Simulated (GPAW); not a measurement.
# O K ELNES/XANES of Cs2O (R-3m) from DFT

Aim: the near-edge shape at the O K edge of Cs2O (R-3m), and what the core hole does to it.

Main program and level: GPAW 26.7.0; X-ray absorption from dipole matrix elements to empty bands, plane-wave PAW LDA.

## 1. Starting point

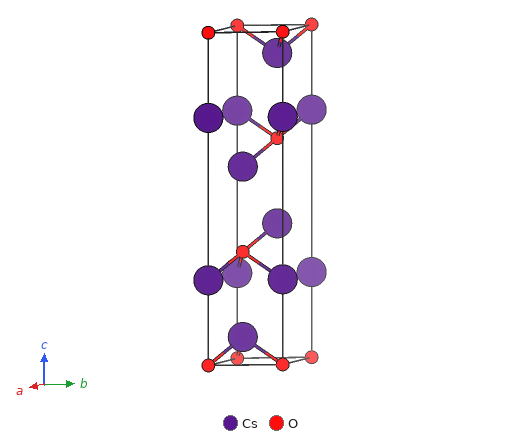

Start, viewed slightly off an axis; caesium purple, oxygen red. This picture shows the conventional cell, with its axes. Bonds to atoms that aren't drawn are left out. Some periodic images of atoms are drawn too.

Coordinates:

```cif
data_structure
_symmetry_space_group_name_H-M 'R-3m:H'
_symmetry_Int_Tables_number 166
_cell_length_a 4.2560
_cell_length_b 4.2560
_cell_length_c 18.9900
_cell_angle_alpha 90.000
_cell_angle_beta 90.000
_cell_angle_gamma 120.000
_cell_volume 297.89
loop_
_atom_site_label
_atom_site_type_symbol
_atom_site_symmetry_multiplicity
_atom_site_Wyckoff_symbol
_atom_site_fract_x
_atom_site_fract_y
_atom_site_fract_z
_atom_site_occupancy
Cs1 Cs 6 c 0.00000 0.00000 0.74400 1
O1 O 3 a 0.00000 0.00000 0.00000 1
```

## 2. The field without a hole

A plain self-consistent run shows whether there is a gap, which decides the set-up of the core-hole run.

Contents of scf.py:

```python
import numpy as np
from ase import Atoms
from ase.parallel import parprint, paropen
from gpaw import GPAW, PW, FermiDirac, Mixer, MixerDif, setup_paths
from gpaw.test import gen
setup_paths.insert(0, '.')
gen('O', name='nch1s', xcname='LDA', corehole=(1, 0, 0), write_xml=True)
from gpaw.mpi import world
world.barrier()

atoms = Atoms('Cs2O',
    cell=[[2.128, 1.22860137, 6.33],
     [-2.128, 1.22860137, 6.33],
     [0, -2.45720275, 6.33]],
    scaled_positions=[[0.744, 0.744, 0.744],
     [0.256, 0.256, 0.256],
     [0, 0, 0]],
    pbc=True)
atoms.calc = calc = GPAW(legacy_gpaw=True, mode=PW(500), xc='LDA', setups={2: 'nch1s'},
    kpts={'size': (7, 7, 7), 'gamma': True}, occupations=FermiDirac(0.05),
    charge=0, mixer=Mixer(0.1, 5, 50), maxiter=150,
    convergence={'density': 0.0001}, txt='scf.txt')
energy = atoms.get_potential_energy() + calc.get_reference_energy()
ef = calc.get_fermi_level()
out = dict(energy=energy, fermi=ef, forces=atoms.get_forces().tolist())
parprint(f'all-electron energy {energy:.4f} eV, Fermi level {ef:.4f} eV')
ev = np.array([[calc.get_eigenvalues(k, s) for k in range(len(calc.get_ibz_k_points()))] for s in range(calc.get_number_of_spins())])
out['homo'], out['lumo'], out['counts'] = ev[ev < ef].max(), ev[ev > ef].min(), sorted(set((ev < ef).sum((0, 2)).tolist()))
out['filled'] = (ev[:, 0] < ef).sum(1).tolist()
import json
with paropen('out.json', 'w') as f:
    json.dump(out, f)
```

On the command line:

```console
$ OMP_NUM_THREADS=1 mpirun -n 4 gpaw python scf.py
```

Numbers of over 12 decimals in the logs are rounded to 6 here.

The program printed:

```text
Input parameters:
  convergence: {density: 0.0001}
  kpts: {gamma: True,
         size: (7, 7, 7)}
  maxiter: 150
  mixer: {backend: pulay,
          beta: 0.1,
          method: separate,
          nmaxold: 5,
          weight: 50}
  mode: {ecut: 500.0,
         name: pw}
  occupations: {fixmagmom: False,
                name: fermi-dirac,
                width: 0.05}
  setups: {2: nch1s}

Initialize ...

[... PAW data sets ...]

Reference energy: -425296.438600  # eV

Spin-paired calculation

[... convergence settings ...]
Symmetries present (total): 4
  [... symmetry matrices ...]

343 k-points: 7 x 7 x 7 Monkhorst-Pack grid
100 k-points in the irreducible part of the Brillouin zone
       k-points in crystal coordinates                weights
   0:     0.00000000    0.00000000    0.00000000          1/343
   1:     0.00000000    0.00000000    0.14285714          2/343
   2:     0.00000000    0.00000000    0.28571429          2/343
   3:     0.00000000    0.00000000    0.42857143          2/343
   4:     0.14285714   -0.14285714    0.00000000          2/343
   5:     0.14285714   -0.14285714    0.14285714          4/343
   6:     0.14285714   -0.14285714    0.28571429          4/343
   7:     0.14285714   -0.14285714    0.42857143          4/343
   8:     0.14285714    0.00000000   -0.42857143          4/343
   9:     0.14285714    0.00000000   -0.28571429          4/343
          ...
  99:     0.42857143    0.42857143    0.42857143          2/343

Wave functions: Plane wave expansion
  Cutoff energy: 500.000 eV
  Number of coefficients (min, max): 2503, 2555
  Pulay-stress correction: 0.000000 eV/Ang^3 (de/decut=0.000000)
  Using FFTW library
  Wavefunction extrapolation:
    Improved wavefunction reuse through dual PAW basis

Occupation numbers: Fermi-Dirac:
  width: 0.0500  # eV

Eigensolver
   Davidson(niter=2)

Densities:
  Coarse grid: 36*36*36 grid
  Fine grid: 72*72*72 grid
  Total Charge: 0.000000

Density mixing:
  Method: separate
  Backend: pulay
  Linear mixing parameter: 0.1
  old densities: 5
  Width of damping distribution: 1.1
  Damping of long wavelength oscillations: 50

[... Hamiltonian set-up ...]
Number of atoms: 3
Number of atomic orbitals: 14
Number of bands in calculation: 14
Number of valence electrons: 24
Bands to converge: occupied

... initialized

Initializing position-dependent things.

Density initialized from atomic densities
Creating initial wave functions:
  14 bands from LCAO basis set

       Cs

       Cs

       O

Atomic positions and initial magnetic moments

Positions:
   0 Cs    -0.000000   -0.000000   14.128560    ( 0.0000,  0.0000,  0.0000)
   1 Cs    -0.000000   -0.000000    4.861440    ( 0.0000,  0.0000,  0.0000)
   2 O      0.000000    0.000000    0.000000    ( 0.0000,  0.0000,  0.0000)

Unit cell:
           periodic     x           y           z      points  spacing
  1. axis:    yes    2.128000    1.228601    6.330000    36     0.1005
  2. axis:    yes   -2.128000    1.228601    6.330000    36     0.1005
  3. axis:    yes    0.000000   -2.457203    6.330000    36     0.1005

  Lengths:   6.790195   6.790195   6.790195
  Angles:   36.527664  36.527664  36.527664

Effective grid spacing dv^(1/3) = 0.1286

iter:   1   -14.729472
iter:   2   -12.575935   -0.95  -0.94
iter:   3   -11.123886   -0.71  -1.03
iter:   4   -12.055136   -0.82  -1.22
iter:   5   -11.196840   -1.65  -1.19
iter:   6   -10.853336   -1.16  -1.39
iter:   7   -10.890692   -1.54  -1.69
iter:   8   -10.870700   -2.76  -1.83
iter:   9   -10.834266   -2.22  -1.90
iter:  10   -10.837800   -3.00  -2.42
iter:  11   -10.833758c  -3.26  -2.37
iter:  12   -10.835318c  -3.32  -2.81
iter:  13   -10.833830c  -3.64  -2.65
iter:  14   -10.833867c  -4.63  -3.29
iter:  15   -10.833826c  -5.39  -3.30
iter:  16   -10.833823c  -5.75  -3.47
iter:  17   -10.833821c  -6.63  -3.69
iter:  18   -10.833820c  -6.86  -3.86
iter:  19   -10.833821c  -6.48  -3.92
iter:  20   -10.833820c  -6.48  -4.02c
iter:  21   -10.833820c  -7.74c -4.82c

Converged after 21 iterations.

Dipole moment: (0.000000, 0.000000, -0.000000) |e|*Ang

Energy contributions relative to reference atoms: (reference = -425296.438600)

Kinetic:         +2.813952
Potential:       +1.358637
External:        +0.000000
XC:             -14.984776
Entropy (-ST):   -0.000003
Local:           -0.021631
SIC:             +0.000000
--------------------------
Free energy:    -10.833821
Extrapolated:   -10.833820

Showing only first 2 kpts
 Kpt  Band  Eigenvalues  Occupancy
  0    10      4.49786    2.00000
  0    11      4.49786    2.00000
  0    12      6.07788    0.00082
  0    13      8.67745    0.00000

  1    10      4.47042    2.00000
  1    11      4.58392    2.00000
  1    12      6.65684    0.00000
  1    13      8.71910    0.00000

Fermi level: 5.68778

Gap: 0.978 eV
Transition (v -> c):
  (s=0, k=75, n=11, [0.43, 0.00, 0.00]) -> (s=0, k=0, n=12, [0.00, 0.00, 0.00])
Direct/indirect transitions are different
Direct gap: 1.580 eV
Transition at: (s=0, k=0, n=11, [0.00, 0.00, 0.00])

Forces in eV/Ang:
  0 Cs    0.00000    0.00000   -0.21079
  1 Cs    0.00000   -0.00000    0.21079
  2 O     0.00000    0.00000    0.00000
Scalar-relativistic atomic LDA calculation for O (Oxygen, Z=8)
Core hole in 1s state (1s occupation: 2.0)
300 radial gridpoints.
|------------------------------------------------|
|------------------------------------------------|
[... the atom generator's iteration count ...]

Energy contributions:
-------------------------
Kinetic:      +74.266897
XC:            -7.772280
Potential:   -141.018865
-------------------------
Total:        -74.524248

state      eigenvalue         ekin         rmax
-----------------------------------------------
1s^2.0 :   -18.772897    28.821965        0.130
2s^2.0 :    -0.872866     3.204810        0.874
2p^4.0 :    -0.337925     2.553337        0.813
-----------------------------------------------
(units: Bohr and Hartree)

Generating PAW setup
Kinetic energy of the core from tauc = 57.689706
Cutoffs:
rc(s)=1.300
rc(p)=1.130
rc(d)=1.170
rc(vbar)=1.300
rc(comp)=1.260
rc(nct)=1.300

Kinetic energy of the core states: 57.643930
Charge: 0.0
Core electrons: 2.0
Valence electrons: 6.0
Pseudo-core charge: 0.000776
Shape function alpha=6.299
Pseudo-electron charge 5.666261
state    eigenvalue         norm
--------------------------------
2s(2) :    -0.872866     1.079797
*s    :     0.127134
2p(4) :    -0.337925     0.876472
*p    :     0.662075
*d    :     0.000000
--------------------------------

Diagonalizing with gridspacing h=0.050

state   all-electron     PAW
-------------------------------
2s:      -0.872866    -0.873954
2p:      -0.337925    -0.341740
*d:                    0.050276
*f:                    0.077289
-------------------------------
all-electron energy -425307.2724 eV, Fermi level 5.6878 eV
```

The job ended after 43 s (4 MPI ranks of Arm Neoverse V2, shared host; peak memory 0.23 GiB; 2.9 min of CPU time).

The mesh shows a gap of 0.98 eV, so the hole is first treated in a charged cell, without the excited electron.

## 3. Spectrum without a core hole, O atom 3

This cheap baseline ignores the attraction of the hole: it shows the absorber's empty states as they are in the ground state. The data set with a hole of occupation 0 only carries the core orbital.

The absorber has 6 Cs at 2.86 Å (octahedral, site symmetry -3m).

Contents of xas.py:

```python
import numpy as np
from ase import Atoms
from ase.parallel import parprint, paropen
from gpaw import GPAW, PW, FermiDirac, Mixer, MixerDif, setup_paths
from gpaw.test import gen
setup_paths.insert(0, '.')
gen('O', name='nch1s', xcname='LDA', corehole=(1, 0, 0), write_xml=True)
from gpaw.mpi import world
world.barrier()

atoms = Atoms('Cs2O',
    cell=[[2.128, 1.22860137, 6.33],
     [-2.128, 1.22860137, 6.33],
     [0, -2.45720275, 6.33]],
    scaled_positions=[[0.744, 0.744, 0.744],
     [0.256, 0.256, 0.256],
     [0, 0, 0]],
    pbc=True)
atoms.calc = calc = GPAW(legacy_gpaw=True, mode=PW(500), xc='LDA', setups={2: 'nch1s'},
    kpts={'size': (7, 7, 7), 'gamma': True}, occupations=FermiDirac(0.02),
    charge=0, mixer=Mixer(0.1, 5, 50), maxiter=150,
    convergence={'density': 0.0001}, txt='scf.txt')
energy = atoms.get_potential_energy() + calc.get_reference_energy()
ef = calc.get_fermi_level()
out = dict(energy=energy, fermi=ef, forces=atoms.get_forces().tolist())
parprint(f'all-electron energy {energy:.4f} eV, Fermi level {ef:.4f} eV')
ev = np.array([[calc.get_eigenvalues(k, s) for k in range(len(calc.get_ibz_k_points()))] for s in range(calc.get_number_of_spins())])
out['homo'], out['lumo'], out['counts'] = ev[ev < ef].max(), ev[ev > ef].min(), sorted(set((ev < ef).sum((0, 2)).tolist()))
out['filled'] = (ev[:, 0] < ef).sum(1).tolist()

from ase.units import Ha
from gpaw.xas import dipole_matrix_elements
nb = int(calc.get_number_of_electrons() / 2) + 62
top, nb = nb, nb + 8 + nb // 12
nscf = calc.fixed_density(kpts={'size': (5, 5, 5), 'gamma': True}, nbands=nb,
    convergence={'bands': top, 'eigenstates': 1e-5}, maxiter=60, txt='nscf.txt')
cell = atoms.cell.array
ops = [cell.T @ U.T @ np.linalg.inv(cell.T) for U in nscf.wfs.kd.symmetry.op_scc]
filled = [12]  # bands filled in the ground state, by spin
E = np.arange(-25, 34, 0.1)
fwhm = np.interp(E, [4, 25], [0.9, 3.5])
Y, X, zero, highest = 0, 0, 1e9, 1e9
for spin in range(nscf.get_number_of_spins()):
    wfs = nscf.wfs
    A = dipole_matrix_elements(wfs.setups[2])
    eps = np.zeros((wfs.kd.nibzkpts, nb))
    d = np.zeros((3, A.shape[1], wfs.kd.nibzkpts, nb), complex)
    for kpt in wfs.kpt_u:
        if kpt.s == spin and 2 in kpt.P_ani:
            eps[kpt.k] = kpt.eps_n * Ha
            d[:, :, kpt.k] = (kpt.weight * wfs.nspins / 2) ** 0.5 * np.inner(A, kpt.P_ani[2])
    world.sum(eps)
    world.sum(d)
    T = np.einsum('amkn,bmkn->abkn', d, d.conj()).real
    T = sum(np.einsum('ai,ijkn,bj->abkn', R, T, R) for R in ops) / len(ops)
    empty = np.ones_like(eps, bool) & (np.arange(nb) >= filled[spin])
    zero, highest = min(zero, eps[empty].min()), min(highest, eps[:, top - 1].min())
    lines = [(eps, T, empty)] if spin == 0 else lines + [(eps, T, empty)]
for eps, T, empty in lines:
    f = np.einsum('aakn->akn', T).reshape(3, -1)
    x = eps.ravel() - zero
    w = np.interp(x, E, fwhm) / 2.35482
    g = np.exp(-0.5 * ((E[:, None] - x) / w) ** 2) / (w * (2 * np.pi) ** 0.5)
    Y = Y + (f * empty.ravel()) @ g.T
    X = X + (f * ~empty.ravel()) @ g.T
out.update(E=E.round(2).tolist(), xas=Y.tolist(), xes=X.tolist(), zero=zero, valid=highest - zero, nk=len(eps), nb=nb)
for i in range(0, len(E), 10):
    parprint(f'{E[i]:7.2f}', *(f'{v:10.3e}' for v in Y[:, i]))
import json
with paropen('out.json', 'w') as f:
    json.dump(out, f)
```

On the command line:

```console
$ OMP_NUM_THREADS=1 mpirun -n 4 gpaw python xas.py
```

The program printed:

```text
Input parameters:
  convergence: {density: 0.0001}
  kpts: {gamma: True,
         size: (7, 7, 7)}
  maxiter: 150
  mixer: {backend: pulay,
          beta: 0.1,
          method: separate,
          nmaxold: 5,
          weight: 50}
  mode: {ecut: 500.0,
         name: pw}
  occupations: {fixmagmom: False,
                name: fermi-dirac,
                width: 0.02}
  setups: {2: nch1s}

Initialize ...

[...]
*p    :     0.662075
*d    :     0.000000
--------------------------------

Diagonalizing with gridspacing h=0.050

state   all-electron     PAW
-------------------------------
2s:      -0.872866    -0.873954
2p:      -0.337925    -0.341740
*d:                    0.050276
*f:                    0.077289
-------------------------------
all-electron energy -425307.2724 eV, Fermi level 5.7109 eV
[...]
32.00  6.232e-05  6.232e-05  5.223e-05
  33.00  5.943e-05  5.943e-05  5.049e-05
[key lines of the parts left out:]
Converged after 21 iterations.
Dipole moment: (0.000000, 0.000000, -0.000000) |e|*Ang
Free energy:    -10.833821
Fermi level: 5.71093
```

Wall time 90 s (4 MPI ranks); peak memory 0.32 GiB.

The O K spectrum, O atom 3, no core hole (energy from the lowest empty level; intensity scaled to a mean of 1 over the first 20 eV; polarised curves are means over the symmetry-equivalent atoms):

```
E (eV)  isotropic  ε ⊥ c  ε ∥ c
  -2.0       0.00   0.00   0.00
  -0.5       0.00   0.00   0.00
   1.0       0.56   0.65   0.39
   2.5       1.43   1.22   1.85
   4.0       1.03   1.03   1.04
   5.5       1.09   1.02   1.23
   7.0       1.82   1.80   1.88
   8.5       1.15   1.16   1.14
  10.0       0.75   0.80   0.65
  11.5       1.05   1.04   1.08
  13.0       0.93   1.05   0.71
  14.5       0.92   0.88   0.99
  16.0       0.87   0.80   0.99
  17.5       0.90   0.96   0.79
  19.0       0.89   0.92   0.82
  20.5       0.77   0.74   0.83
  22.0       0.72   0.70   0.77
  23.5       0.76   0.76   0.75
  25.0       0.74   0.75   0.72
  26.5       0.64   0.63   0.67
  28.0       0.65   0.61   0.71
  29.5       0.71   0.68   0.76
  31.0       0.71   0.73   0.67
```

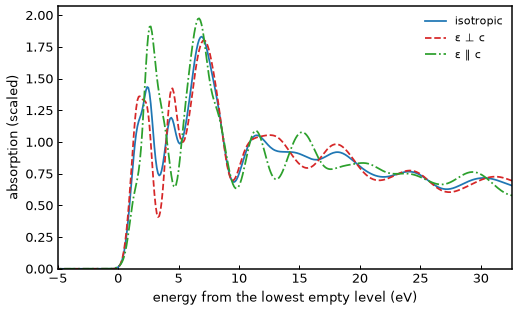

The O K edge, O atom 3, no core hole: main maxima at 2.4, 4.4 and 6.9 eV.

Main maxima below 24 eV (height): 2.4 eV (1.43), 4.4 eV (1.19), 6.9 eV (1.83), 11.5 eV (1.05) and 18.1 eV (0.92). A K edge sees empty p states on the absorber.

The same matrix elements for filled bands give the O K emission of O atom 3 (ground-state approximation; energy from the lowest empty level, largest value 1):

```csv
E (eV),emission
-24.0,0.00
-22.5,0.00
-21.0,0.00
-19.5,0.00
-18.0,0.00
-16.5,0.00
-15.0,0.00
-13.5,0.00
-12.0,0.00
-10.5,0.00
-9.0,0.01
-7.5,0.00
-6.0,0.00
-4.5,0.00
-3.0,0.00
-1.5,0.92
0.0,0.01
1.5,0.00
3.0,0.00
```

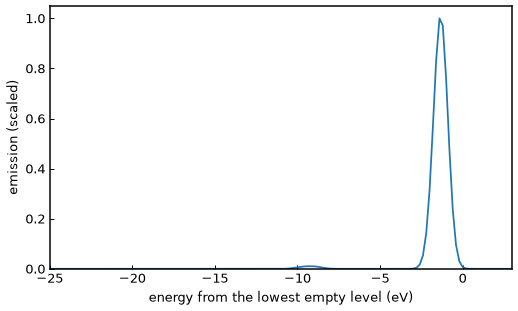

X-ray emission from the filled bands.

Emission maxima: -1.4 eV (1.00).

## 4. Reference energy of the supercell

The photon energy needs a difference of total energies, so the cell and mesh of the coming hole run are first run without a hole.

scf.py, as its differences from that of step 2:

```diff
@@ -10,12 +10,18 @@
 
-atoms = Atoms('Cs2O',
-    cell=[[2.128, 1.22860137, 6.33],
-     [-2.128, 1.22860137, 6.33],
-     [0, -2.45720275, 6.33]],
-    scaled_positions=[[0.744, 0.744, 0.744],
-     [0.256, 0.256, 0.256],
-     [0, 0, 0]],
+atoms = Atoms('Cs6O3',
+    cell=[[0, -2.45720275, 6.33],
+     [0, 7.37160824, 0],
+     [-6.384, -3.68580412, 0]],
+    scaled_positions=[[0.232, 0.744, 0],
+     [0.232, 0.07733333, 0.66666667],
+     [0.232, 0.41066667, 0.33333333],
+     [0.768, 0.256, 0],
+     [0.768, 0.58933333, 0.66666667],
+     [0.768, 0.92266667, 0.33333333],
+     [0, 0, 0],
+     [0, 0.33333333, 0.66666667],
+     [0, 0.66666667, 0.33333333]],
     pbc=True)
-atoms.calc = calc = GPAW(legacy_gpaw=True, mode=PW(500), xc='LDA', setups={2: 'nch1s'},
-    kpts={'size': (7, 7, 7), 'gamma': True}, occupations=FermiDirac(0.05),
+atoms.calc = calc = GPAW(legacy_gpaw=True, mode=PW(500), xc='LDA', setups={6: 'nch1s'},
+    kpts={'size': (2, 2, 2), 'gamma': True}, occupations=FermiDirac(0.02),
     charge=0, mixer=Mixer(0.1, 5, 50), maxiter=150,
```

On the command line:

```console
$ OMP_NUM_THREADS=1 mpirun -n 4 gpaw python scf.py
```

The program printed:

```text
Input parameters:
  convergence: {density: 0.0001}
  kpts: {gamma: True,
         size: (2, 2, 2)}
  maxiter: 150
  mixer: {backend: pulay,
          beta: 0.1,
          method: separate,
          nmaxold: 5,
          weight: 50}
  mode: {ecut: 500.0,
         name: pw}
  occupations: {fixmagmom: False,
                name: fermi-dirac,
                width: 0.02}
  setups: {6: nch1s}

Initialize ...

[...]
2s(2) :    -0.872866     1.079797
*s    :     0.127134
2p(4) :    -0.337925     0.876472
*p    :     0.662075
*d    :     0.000000
--------------------------------

Diagonalizing with gridspacing h=0.050

state   all-electron     PAW
-------------------------------
2s:      -0.872866    -0.873954
2p:      -0.337925    -0.341740
*d:                    0.050276
*f:                    0.077289
-------------------------------
all-electron energy -1275921.8058 eV, Fermi level 5.6347 eV
[key lines of the parts left out:]
Converged after 21 iterations.
Dipole moment: (-0.000000, -0.000000, -0.000000) |e|*Ang
Free energy:    -32.489962
Fermi level: 5.63474
```

It took 16 s on 4 MPI ranks; peak memory 0.23 GiB; 64 s of CPU time.

Reference energy: -1275921.806 eV with the cores included.

[end of part 1 of 2]

[Banner, clock and machine lines of the logs are left out without a mark of their own.]

[Logs are printed without paths, hosts, clocks, repeated set-up lines and the standing remarks that a program may print on its own settings, such as how far it seeks lower states.]

[Hosts, paths, dates, database ids (printed as entryN), source tags and the programs' standing remarks are cut or masked in the printed files.]

[Lists of maxima count a maximum above −3 eV only where it reaches 4 % of the highest in the window and stands out from its surroundings by 2 % of it (1.5 % where it reaches 55 %); shoulders and weaker maxima are passed over, and of the rest the first, up to two pre-edge ones and the few strongest are named.]
